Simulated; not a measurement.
# Relaxation around Cr on the Al site in Al₂O₃

Cr on the Al site in Al₂O₃, a crystal with space group R3̄c: charge state +1, in a supercell of 80 atoms whose total spin moment was set to 2 μB. The atoms were relaxed with PBEsol.

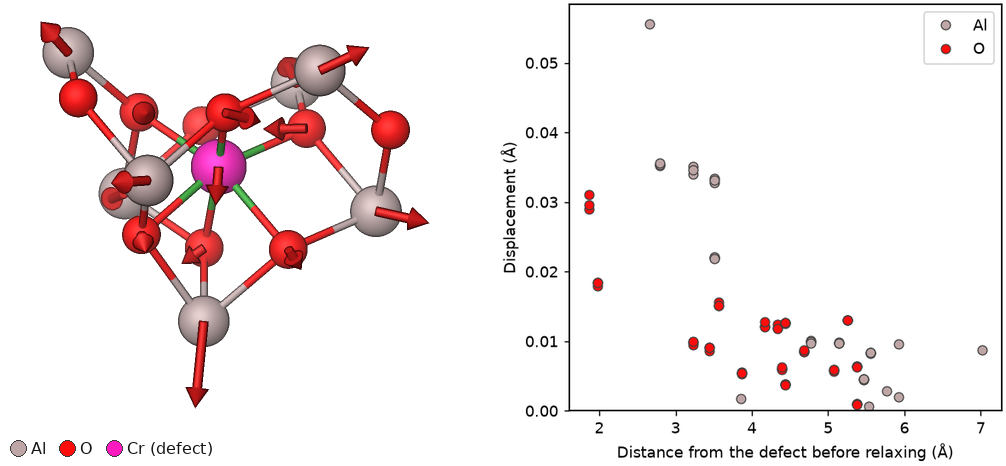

Left: the surroundings of the defect before relaxing, with arrows 27 times as long as the displacements. Right: how far each other atom moves.

The nearest neighbours of the Cr atom are six O. Their distance from it stays at 1.91 Å. The largest displacement of another atom is 0.06 Å; beyond 4.8 Å, half the shortest distance between a defect and its periodic image, no atom moves by more than 0.02 Å.

Measured cost: 80 s on 4 threads of Arm Neoverse V2, shared host (relaxation of atoms, PBEsol, spin-polarised, Al31CrO48, 80 atoms, charge +1, k-mesh 1×1×1, cutoff 420 eV).
